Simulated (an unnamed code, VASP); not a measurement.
**SnS2: VASP beside the unnamed code**

One calculation is typed for both programs; each brings its own data sets and cutoff. How far apart do they land?

Main program and level: unnamed code; plane waves, with VASP 6.6.1 beside it; relaxation of cell and atoms at PBEsol.

**1. The starting structure**

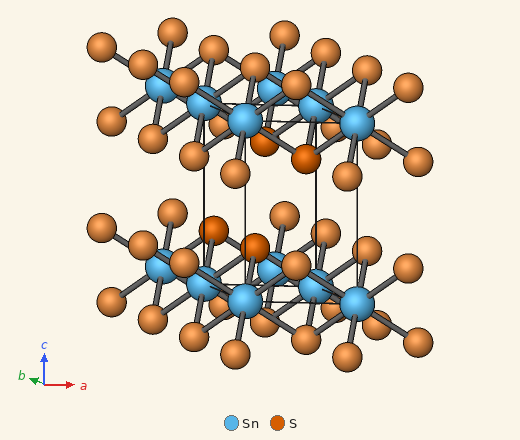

The starting structure, seen from a free direction (tin blue, sulfur orange). 1×2×1 cells are drawn. Some periodic images of atoms are drawn too.

Structure file:

```cif
data_structure
_symmetry_space_group_name_H-M 'P 1'
_symmetry_Int_Tables_number 1
_cell_length_a 3.6817
_cell_length_b 3.6817
_cell_length_c 5.9518
_cell_angle_alpha 90.000
_cell_angle_beta 90.000
_cell_angle_gamma 120.000
_cell_volume 69.87
loop_
_atom_site_label
_atom_site_type_symbol
_atom_site_fract_x
_atom_site_fract_y
_atom_site_fract_z
_atom_site_occupancy
Sn1 Sn 0.00000 0.00000 0.00000 1
S2 S 0.66667 0.33333 0.76535 1
S3 S 0.33333 0.66667 0.23465 1
```

**2. The unnamed code: relaxation of cell and atoms, PBEsol**

The unnamed code runs on its default PAW (the set named soft_2) files.

The relaxed volume is the usual yardstick between codes: its relative difference is about their pressure difference at one cell divided by the bulk modulus.

Input file input.yaml:

```yaml
crystal:
  lattice:
    - [3.6816973044, 0.0, 0.0]
    - [-1.8408486522, 3.1884433946, 0.0]
    - [0.0, 0.0, 5.9517542901]
  atoms:
    - { symbol: Sn, position: [0.0, 0.0, 0.0] }
    - { symbol: S, position: [0.6666666667, 0.3333333333, 0.76534653] }
    - { symbol: S, position: [0.3333333333, 0.6666666667, 0.23465347] }
hamiltonian:
  xc: pbesol
  pseudopotentials: { kind: paw }
kpoints:
  mp_grid: { grid: [8, 8, 4] }
scf:
  occupations: { method: gaussian, width: 0.03 }
relax:
  f_tol: 0.01
  max_steps: 60
  cell: { stress_tol: 0.05 }
output:
  forces: true
  stress: true
```

The run is started by

```
$ dft run input.yaml --threads 4 --pin off --max-ram 9216MiB --backend cpu --events-out ev --progress --plain --runs-dir out
```

Numbers of over 12 decimals in the logs are rounded to 6 here.

Log:

```text
Engine: dft, aarch64-unknown-linux-gnu
Pseudopotentials: kind: paw
Pseudopotential: Sn, paw, valence charge 14, recommended cutoff 420 eV (normal), Sn.paw
Pseudopotential: S, paw, valence charge 6, recommended cutoff 420 eV (normal), S.paw
Functional definition: PBEsol
  exchange = pbesol_x
  correlation = pbesol_c
Crystal: 3 atoms, lattice volume = 69.867 Å³
Basis set: ecut = 420 eV, 1387 PW (Γ), exchange–correlation on 50×50×80 points (8 copies of the dense FFT grid, shifted against one another)
Bands: 17, of which v1, the nominal top of the filled ones, is band 13 counted from 1 (12 counted from 0)
Symmetry: 12 space group operations
Space group: P-3m1 (ITA 164), of the structure as read, at distance tolerance 4.1e-5 Å
k-points: 35 of 256
Non-local potential: Sn, projectors of the file, l = 0: 2, l = 1: 2, l = 2: 2, l = 3: 2
Non-local potential: S, projectors of the file, l = 0: 2, l = 1: 2, l = 2: 2
PAW form: soft (Blöchl's): semilocal exchange-correlation on the pseudo side does not see the compensation charge
PAW frozen core: Sn, regenerated for the run's functional, and the local potential with it (the file was generated under x = pbe(κ = 0.804, μ = 0.219515), c = pbe(β = 0.066725))
PAW frozen core: S, regenerated for the run's functional, and the local potential with it (the file was generated under x = pbe(κ = 0.804, μ = 0.219515), c = pbe(β = 0.066725))
PAW one-centre angular grid: Sn, 590 points (default); XC on 64 Gauss nodes
PAW one-centre angular grid: S, 110 points (default); XC on 64 Gauss nodes
Initial density: superposition of atomic densities (neutral atoms: chi_scale 0, normalization atom), corrected by the library's trained network
Initial wavefunctions: pseudopotential atomic-orbital guess
Functional: x = pbesol(κ = 0.804, μ = 0.123457), c = pbesol(β = 0.046)
SCF iter   1: F=—  HF=-7720.788149 eV  |F-HF|=—  |Δ(HF+E_count)|=         —  Δρ=4.49e-3  dr2=2.08e-2  ethr=1.77e-3  ⟨swp⟩=6.4  Hψ=3572  notcnv=0
preconditioner: auto → Resta (q_TF=auto, 2.314 Å⁻¹)  ε∞=3.0  [insulator: Δε(μ)=1.359 eV  Ē_g=16.106 eV  σ=0.030 eV  W_gap=1.00  n_scr=22 (ndim 8)  ℏωp=22.7 eV  f_vac=0.042  D(μ)=0.00/eV (n_scr^D=0)  ε∞_Penn≈3.0]
SCF iter   2: F=—  HF=-7720.781285 eV  |F-HF|=—  |Δ(HF+E_count)|=   6.86e-3  Δρ=1.76e-3  dr2=2.44e-3  ethr=7.99e-5  ⟨swp⟩=2.9  Hψ=1243  notcnv=0
SCF iter   3: F=—  HF=-7720.780773 eV  |F-HF|=—  |Δ(HF+E_count)|=   5.12e-4  Δρ=4.55e-4  dr2=1.23e-4  ethr=9.37e-6  ⟨swp⟩=2.0  Hψ=1171  notcnv=0
SCF iter   4: F=—  HF=-7720.780797 eV  |F-HF|=—  |Δ(HF+E_count)|=   2.46e-5  Δρ=1.82e-4  dr2=2.34e-5  ethr=4.72e-7  ⟨swp⟩=2.1  Hψ=1055  notcnv=0
SCF iter   5: F=—  HF=-7720.780777 eV  |F-HF|=—  |Δ(HF+E_count)|=   2.03e-5  Δρ=3.21e-5  dr2=6.92e-7  ethr=9.01e-8  ⟨swp⟩=2.0  Hψ=788  notcnv=0
SCF iter   6: F=-7720.780778 eV  HF=-7720.780778 eV  |F-HF|=6.21e-8  |Δ(HF+E_count)|=   1.18e-6  Δρ=6.45e-6  dr2=4.08e-8  ethr=3.85e-10  ⟨swp⟩=5.1  Hψ=2372  notcnv=0
SCF 1 converged in 6 iterations: F = -7720.780778 eV  dr2 = 4.08e-8
  greatest PAW one-centre occupation: 0.994 electrons in one spin orbital (limit 2), on the Sn atom at site 0 (counted from 0), in its partial waves of l = 2
relax step   1: F+E_penalty+E_count = -7720.78077816 eV  Δ(F+E_penalty+E_count) = +0.000e0 eV  max|allowed force component| = 7.193e-1 eV/Å  Δτ_max = 0.0000 Å  P = +2.341 GPa  Ω = 69.867 Å³  (6 SCF iters, dr2 threshold 1.00e-7 eV, accepted)
[...]
relax step   2: F+E_penalty+E_count = -7720.68722697 eV  Δ(F+E_penalty+E_count) = +9.355e-2 eV  max|allowed force component| = 1.064e0 eV/Å  Δτ_max = 0.1939 Å  P = -1.493 GPa  Ω = 65.979 Å³  energy of the carried Pulay correction = +1.132e-3 eV  (6 SCF iters, dr2 threshold 3.00e-7 eV, rejected (line search))
[...]
relax step   3: F+E_penalty+E_count = -7720.83140316 eV  Δ(F+E_penalty+E_count) = -5.063e-2 eV  max|allowed force component| = 1.340e-2 eV/Å  Δτ_max = 0.0684 Å  P = -0.076 GPa  Ω = 69.244 Å³  energy of the carried Pulay correction = +1.770e-4 eV  (9 SCF iters, accepted)
[...]
relax step   4: F+E_penalty+E_count = -7720.83201711 eV  Δ(F+E_penalty+E_count) = -6.140e-4 eV  max|allowed force component| = 9.252e-3 eV/Å  Δτ_max = 0.0025 Å  P = -0.017 GPa  Ω = 69.325 Å³  energy of the carried Pulay correction = +1.541e-4 eV  (4 SCF iters, dr2 threshold 1.95e-7 eV, accepted)
[...]
relax step   5: F+E_penalty+E_count = -7720.83223219 eV  Δ(F+E_penalty+E_count) = -2.151e-4 eV  max|allowed force component| = 7.421e-3 eV/Å  Δτ_max = 0.0084 Å  P = +0.037 GPa  Ω = 69.650 Å³  energy of the carried Pulay correction = +6.136e-5 eV  (5 SCF iters, dr2 threshold 1.89e-8 eV, accepted)
[...]
relax step   6: F+E_penalty+E_count = -7720.83223214 eV  Δ(F+E_penalty+E_count) = +5.691e-8 eV  max|allowed force component| = 1.356e-3 eV/Å  Δτ_max = 0.0066 Å  P = +0.026 GPa  Ω = 69.948 Å³  energy of the carried Pulay correction = -2.301e-5 eV  (7 SCF iters, accepted)
[...]
relax step   7: F+E_penalty+E_count = -7720.83228174 eV  Δ(F+E_penalty+E_count) = -4.960e-5 eV  max|allowed force component| = 1.369e-3 eV/Å  Δτ_max = 0.0000 Å  P = +0.023 GPa  Ω = 69.948 Å³  stress off target by 3.04e-2 GPa  SCF on the basis re-selected at this cell (its energy is not comparable with the rows above)  (4 SCF iters)
basis re-selected at this cell: Δ(F+E_penalty+E_count) = -4.960e-5 eV, ΔP = -0.003 GPa vs the last step (what re-selecting the basis moved, of the pressure what is left beyond the Pulay correction that the steps carried, after the strain that the cell walked since its last selection, with what the two solves' SCF thresholds leave and, on support functions, any second-order correction that the steps lacked; it is no measure of the basis error at this ecutwfc). The dense FFT grid was sized anew with the basis: this SCF ran on 25×25×45 points, the steps before it on 25×25×40, so part of this shift can come from that change (see relax.cell in the input reference). [rest of the remark cut]
SCF converged after 4 iterations
Free energy (F): -7720.832282 eV
Harris-Foulkes:  -7720.832282 eV  (|F-HF|=7.28e-12)
Internal energy: -7720.832282 eV  (E = F + TS)
E sigma→0 (E₀):  -7720.832282 eV
Fermi energy:    6.679080 eV
--- Per-component energies (eV) ---
  E_band       = -130.287099
  E_kinetic    = 400.469853
  E_local      = -1678.671199  (includes V_loc(G=0)·N_el)
  E_nonlocal   = 29.116537
  E_hartree    = 881.147937
  E_xc         = -569.343836
  E_vxc        = -269.359822  (∫ρ·V_xc dr)
  E_paw        = -5239.554472  (= ΣΔE_a)
  E_vpaw       = -374.138376  (= ΣTr[D̂ρ^β])
  E_aug_tail   = 0.000003  (compensation charges beyond the density's cutoff)
  E_ewald      = -1544.405843
  E_core_change = 0.408738  (= ΣΔE_core)
  E_smearing   = -0.000000  (= −TS)
  E_closure    = 0.000000  (closes the sum)
  Σ components = -7720.832282   (vs F -7720.832282, Δ=0.00e0)
--- Forces (eV/Å), atoms counted from 1 ---
  atom   1  Sn     0.00000000    -0.00000000     0.00000000
  atom   2  S     -0.00000000     0.00000000     0.00136868
  atom   3  S      0.00000000    -0.00000000    -0.00136868
  max |Σ_I F_I| component: 6.16e-31 eV/Å
--- Stress (GPa, compression-positive) ---
        0.030371      -0.000000      -0.000000
        0.000000       0.030371      -0.000000
       -0.000000      -0.000000       0.009499
  P = ⅓ Tr σ = 0.0234 GPa (0.234 kbar)
--- Relaxed structure (6 steps of the walk, 5 accepted, 1 SCFs on fresh bases) ---
  F+E_penalty+E_count = -7720.83228174 eV   max|allowed force component| = 1.369e-3 eV/Å   (the final SCF, on the basis selected at the relaxed cell)
  cell:  # Å, volume = 69.9483 Å³
    - [3.650564, 0, 4.029161103682756e-18]
    - [-1.825282, 3.161481, -2.014580551841379e-18]
    - [6.513456947124864e-18, 0, 6.060752]
  atoms:
    - { symbol: Sn, position: [0, 0, -9.229700588274102e-19] }
    - { symbol: S, position: [0.666667, 0.333333, 0.756773] }
    - { symbol: S, position: [0.333333, 0.666667, 0.243227] }
```

Run time: 4.6 s. Hardware: 4 threads of Arm Neoverse V1, shared host; peak memory 0.39 GiB.

**3. VASP: relaxation of cell and atoms, PBEsol**

The same cell, functional, mesh and smearing now go to VASP, with its own data sets and cutoff.

Lines of VASP's logs that name or quote its potential files are left out.

Input file INCAR:

```
SYSTEM = SnS2
PREC = Accurate
ENCUT = 450
EDIFF = 1E-06
NELM = 100
ISMEAR = 0
SIGMA = 0.03
LREAL = .FALSE.
ALGO = Normal
GGA = PS
NBANDS = 19
LORBIT = 11
LWAVE = .FALSE.
LCHARG = .FALSE.
KPAR = 4
IBRION = 2
NSW = 50
ISIF = 3
EDIFFG = -0.006
```

Input file POSCAR:

```
SnS2
1.0
    3.6816973044      0.0000000000      0.0000000000
   -1.8408486522      3.1884433946      0.0000000000
    0.0000000000      0.0000000000      5.9517542901
Sn S
1 2
Direct
    0.0000000000      0.0000000000      0.0000000000
    0.6666666667      0.3333333333      0.7653465300
    0.3333333333      0.6666666667      0.2346534700
```

Input file KPOINTS:

```
Automatic mesh
0
Gamma
8 8 4
0 0 0
```

The projector-augmented-wave data sets are Sn_d and S (PBE family, release 64).

The run is started by

```
$ mpirun -np 4 vasp_std
```

Log:

```text
[banner, memory and clock lines left out]
running    4 mpi-ranks, on    1 nodes
 distrk:  each k-point on    1 cores,    4 groups
 distr:  one band on    1 cores,    1 groups

 POSCAR found type information on POSCAR SnS
 POSCAR found :  2 types and       3 ions
|                                                                             |
|               ----> ADVICE to this user running VASP <----                  |
|                                                                             |
|     You enforced a specific xc type in the INCAR file but a different       |
|     [... a line on the potential file left out ...]
|     I HOPE YOU KNOW WHAT YOU ARE DOING!                                     |
|                                                                             |

 LDA part: xc-table for (Slater+PW92), standard interpolation
 POSCAR, INCAR and KPOINTS ok, starting setup
 FFT: planning ... GRIDC
 FFT: planning ... GRID_SOFT
 FFT: planning ... GRID
 WAVECAR not read
 entering main loop
       N       E                     dE             d eps       ncg     rms          rms(c)
DAV:   1     0.193409486885E+03    0.19341E+03   -0.11683E+04  1372   0.145E+03
DAV:   2     0.702547896404E+01   -0.18638E+03   -0.17953E+03  1457   0.369E+02
DAV:   3    -0.139696776612E+02   -0.20995E+02   -0.20679E+02  1599   0.115E+02
DAV:   4    -0.146963419944E+02   -0.72666E+00   -0.72526E+00  1668   0.228E+01
DAV:   5    -0.147162673522E+02   -0.19925E-01   -0.19924E-01  1903   0.374E+00    0.881E+00
DAV:   6    -0.142606703944E+02    0.45560E+00   -0.85612E-01  2027   0.112E+01    0.609E+00
DAV:   7    -0.142203757966E+02    0.40295E-01   -0.30157E-01  1772   0.406E+00    0.158E+00
DAV:   8    -0.142162611941E+02    0.41146E-02   -0.33816E-02  1882   0.197E+00    0.619E-01
DAV:   9    -0.142163415918E+02   -0.80398E-04   -0.23083E-03  1577   0.380E-01    0.154E-01
DAV:  10    -0.142163444725E+02   -0.28808E-05   -0.27817E-04  1778   0.135E-01    0.693E-02
DAV:  11    -0.142163735576E+02   -0.29085E-04   -0.43554E-05  1486   0.442E-02    0.116E-02
DAV:  12    -0.142163758489E+02   -0.22912E-05   -0.25578E-06  1687   0.116E-02    0.111E-02
DAV:  13    -0.142163772398E+02   -0.13910E-05   -0.22991E-06  1243   0.109E-02    0.281E-03
DAV:  14    -0.142163772429E+02   -0.31214E-08   -0.13183E-07   939   0.269E-03
   1 F= -.14216377E+02 E0= -.14216377E+02  d E =-.142164E+02
[... from here on, the cycles between the ionic steps are left out ...]
   2 F= -.14242850E+02 E0= -.14242850E+02  d E =-.264727E-01
   3 F= -.14254890E+02 E0= -.14254890E+02  d E =-.385129E-01
  13 F= -.14268063E+02 E0= -.14268063E+02  d E =-.164121E-03
  14 F= -.14268088E+02 E0= -.14268088E+02  d E =-.252460E-04
  15 F= -.14268138E+02 E0= -.14268138E+02  d E =-.754077E-04
  16 F= -.14268126E+02 E0= -.14268126E+02  d E =-.632955E-04
  17 F= -.14268152E+02 E0= -.14268152E+02  d E =-.888078E-04
  18 F= -.14268172E+02 E0= -.14268172E+02  d E =-.197956E-04
  19 F= -.14268218E+02 E0= -.14268218E+02  d E =-.659539E-04
  20 F= -.14268266E+02 E0= -.14268266E+02  d E =-.114097E-03
  21 F= -.14268244E+02 E0= -.14268244E+02  d E =-.920811E-04
  22 F= -.14268267E+02 E0= -.14268267E+02  d E =-.230223E-04
  23 F= -.14268271E+02 E0= -.14268271E+02  d E =-.274498E-04
  24 F= -.14268295E+02 E0= -.14268295E+02  d E =-.509672E-04
 curvature:  -0.46 expect dE=-0.184E-04 dE for cont linesearch -0.545E-05
 ZBRENT: bracketing found
 ZBRENT: interpolating
 opt :   0.5657  next Energy=   -14.268272 (dE=-0.281E-04)
 bond charge predicted
       N       E                     dE             d eps       ncg     rms          rms(c)
DAV:   1    -0.142683211918E+02   -0.26684E-04   -0.57741E-04  1703   0.359E-01    0.293E-02
DAV:   2    -0.142683033997E+02    0.17792E-04   -0.44992E-05  1752   0.102E-01    0.136E-02
DAV:   3    -0.142682977752E+02    0.56245E-05   -0.15971E-05  1754   0.597E-02    0.316E-03
DAV:   4    -0.142682973240E+02    0.45113E-06   -0.99183E-07   698   0.932E-03
  25 F= -.14268297E+02 E0= -.14268297E+02  d E =-.534023E-04
 curvature:  -0.05 expect dE=-0.327E-06 dE for cont linesearch -0.434E-07
 trial: gam=-0.01010 g(F)=  0.261E-07 g(S)=  0.639E-05 ort = 0.931E-05 (trialstep = 0.390E+00)
 search vector abs. value=  0.624E-05
 reached required accuracy - stopping structural energy minimisation
```

Hardware: 4 MPI ranks of AMD EPYC 9R45 (Zen 5), shared host.

Parts of OUTCAR (step 3):

```text
ion  position               nearest neighbor table
   1  0.000  0.000  0.000-   2 2.54   3 2.54   3 2.54   2 2.54   2 2.54   3 2.54
   2  0.667  0.333  0.765-   1 2.54   1 2.54   1 2.54
   3  0.333  0.667  0.235-   1 2.54   1 2.54   1 2.54

  LATTYP: Found a hexagonal cell.
 ALAT       =     3.6816973044
 C/A-ratio  =     1.6165789303

 Subroutine GETGRP returns: Found 12 space group operations
 (whereof 12 operations were pure point group operations)

The static configuration has the point symmetry D_3d.

 Found     35 irreducible k-points:

   k-points           NKPTS =     35   k-points in BZ     NKDIM =     35   number of bands    NBANDS=     19

   dimension x,y,z NGX =    28 NGY =   28 NGZ =   42
   dimension x,y,z NGXF=    56 NGYF=   56 NGZF=   84

   ENCUT  =  450.0 eV  33.07 Ry    5.75 a.u.   6.37  6.37 10.29*2*pi/ulx,y,z

   NELECT =      26.0000    total number of electrons

 k-points in reciprocal lattice and weights: Automatic mesh
   0.00000000  0.00000000  0.00000000       0.004
   0.12500000  0.00000000  0.00000000       0.023
   0.25000000  0.00000000  0.00000000       0.023
   0.37500000  0.00000000  0.00000000       0.023
   0.50000000  0.00000000  0.00000000       0.012
   0.12500000  0.12500000  0.00000000       0.023
   0.25000000  0.12500000  0.00000000       0.047
   0.37500000  0.12500000  0.00000000       0.047
   0.25000000  0.25000000  0.00000000       0.023
[...]
0.25000000  0.25000000  0.50000000       0.023
   0.37500000  0.25000000  0.50000000       0.023

 average (electrostatic) potential at core
       1-101.9221       2 -86.1890       3 -86.1890

 E-fermi :   4.3732

 k-point     1 :       0.0000    0.0000    0.0000
  band No.  band energies     occupation
    ...
      9       3.6451      2.00000
     10       3.6451      2.00000
     11       3.9617      2.00000
     12       3.9617      2.00000
     13       4.1099      2.00000
     14       6.1474      0.00000
     15       7.8313      0.00000
     16       9.6171      0.00000
     17       9.6171      0.00000
     18      12.8809      0.00000
    ...

 k-point     2 :       0.1250    0.0000    0.0000
  band No.  band energies     occupation
    ...
      9       2.3692      2.00000
     10       3.1414      2.00000
     11       3.3001      2.00000
     12       4.1134      2.00000
     13       4.1365      2.00000
     14       6.9250      0.00000
     15       8.5265      0.00000
     16       9.3809      0.00000
     17       9.9443      0.00000
     18      12.5368      0.00000
    ...

 k-point     3 :       0.2500    0.0000    0.0000
  band No.  band energies     occupation
    ...
      9       0.8468      2.00000
     10       2.1247      2.00000
     11       2.4508      2.00000
     12       4.0026      2.00000
     13       4.1196      2.00000
     14       6.7895      0.00000
     15       8.8524      0.00000
     16      10.4173      0.00000
     17      10.4746      0.00000
     18      11.4035      0.00000
    ...

  Total        0.0095417      0.0095417     -0.0146768      0.0000000      0.0000000      0.0000000
  in kB        0.2183851      0.2183851     -0.3359138      0.0000000      0.0000000      0.0000000
  external PRESSURE =       0.0336188 kB  Pullay stress =       0.0000000 kB

  energy-cutoff  :      450.00
  volume of cell :       70.00
      direct lattice vectors                 reciprocal lattice vectors
     3.649086389 -0.000000000  0.000000000     0.274041196  0.158217759  0.000000000
    -1.824543194  3.160201513 -0.000000000     0.000000000  0.316435517  0.000000000
    -0.000000000 -0.000000000  6.070350032    -0.000000000  0.000000000  0.164735146

 POSITION                                       TOTAL-FORCE (eV/Angst)
 -----------------------------------------------------------------------------------
      0.00000      0.00000      0.00000        -0.000000      0.000000      0.000000
      1.82454      1.05340      4.59575         0.000000      0.000000     -0.000520
     -0.00000      2.10680      1.47460        -0.000000     -0.000000      0.000520
 -----------------------------------------------------------------------------------
    total drift:                               -0.000000     -0.000000     -0.000000

  FREE ENERGIE OF THE ION-ELECTRON SYSTEM (eV)
  ---------------------------------------------------
  free  energy   TOTEN  =       -14.2682973240 eV

  energy  without entropy=      -14.2682973240  energy(sigma->0) =      -14.26829732

 reached required accuracy - stopping structural energy minimisation

 total charge
# of ion       s       p       d       tot
------------------------------------------
    1        1.021   1.057  10.149  12.227
    2        1.360   2.314   0.000   3.674
    3        1.360   2.314   0.000   3.674
--------------------------------------------------
tot          3.741   5.685  10.149  19.575

[... 3 further parts left out ...]
```

**4. Side by side**

Known differences besides the PAW data sets themselves: both relaxations stop at a tolerance, which leaves soft axes loose, and VASP keeps its plane-wave basis; the cutoff is 420 eV in the unnamed code and 450 eV in VASP; the unnamed code makes its cores anew for this functional, VASP keeps those of its PBE data sets; VASP leaves aspherical gradient terms in its spheres out (LASPH is not set), the unnamed code keeps them; the unnamed code adds a Pulay correction to the stress that steers its cell, VASP none. Total energies have different zeros and are not compared.

The two programs side by side:

```
                                         quantity  unnamed  VASP  difference
                                      volume (Å³)   69.95  70.00     -0.08 %
edge a after relaxation, in the typed setting (Å)   3.651  3.649     +0.04 %
edge c after relaxation, in the typed setting (Å)   6.061  6.070     -0.16 %
```

The walks stopped with 0.02 GPa left in the unnamed code and 0.00 GPa in VASP; each walk ends within a tolerance, so the volume difference is uncertain by about these residues over the bulk modulus, most in soft cells.

**5. What came out**

```yaml
difference_in_edge_c_after_relaxation_in_the_typed_setting_relaxation_of_cell_and_atoms_pbesol: -0.16 %
```

**Reading.** The difference in edge c after relaxation, in the typed setting is -0.16 % (relaxation of cell and atoms, PBEsol), within the 1.2 % picked in this series as the mark of a large difference, as far as the stopping tolerances let one tell. Differences of this kind measure data sets and numerical settings, not the functional's error against experiment.

[Lines on the potential files, build, host, timing and source positions are cut from VASP's logs without a mark.]

[Logs are printed without paths, hosts, clocks, repeated set-up lines and the standing remarks that a program may print on its own settings, such as how far it seeks lower states.]

[Hosts, paths, dates, database ids (printed as entryN), source tags and the programs' standing remarks are cut or masked in the printed files.]
